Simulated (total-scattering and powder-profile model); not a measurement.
# How far must one measure? G(r) of K₂CaC₂O₆ and the range of Q

K₂CaC₂O₆, trigonal, space group R3̄m (No. 166), a = 5.382 Å and c = 18.156 Å. G(r) was computed from the structure for X-rays, with the data cut at Q = 8 and 24 Å⁻¹.

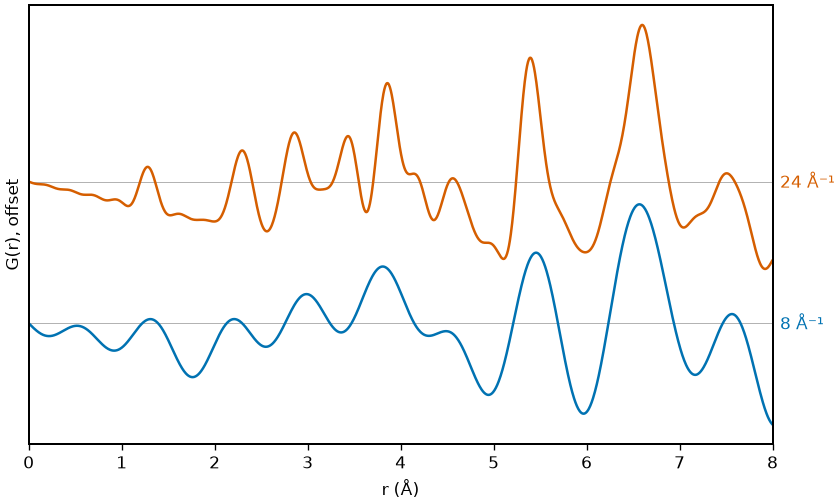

Two distances can be told apart only if they differ by about π/Q_max, which is 0.39 Å at 8 Å⁻¹ and 0.13 Å at 24 Å⁻¹. Thermal motion sets another limit: the pairs at the first distance alone give a peak about 0.17 Å wide, however far the data go. The cut also leaves ripples around every peak, with a period of about 2π/Q_max, 0.79 Å in the lowest curve. They are no distances, though they look like small peaks.
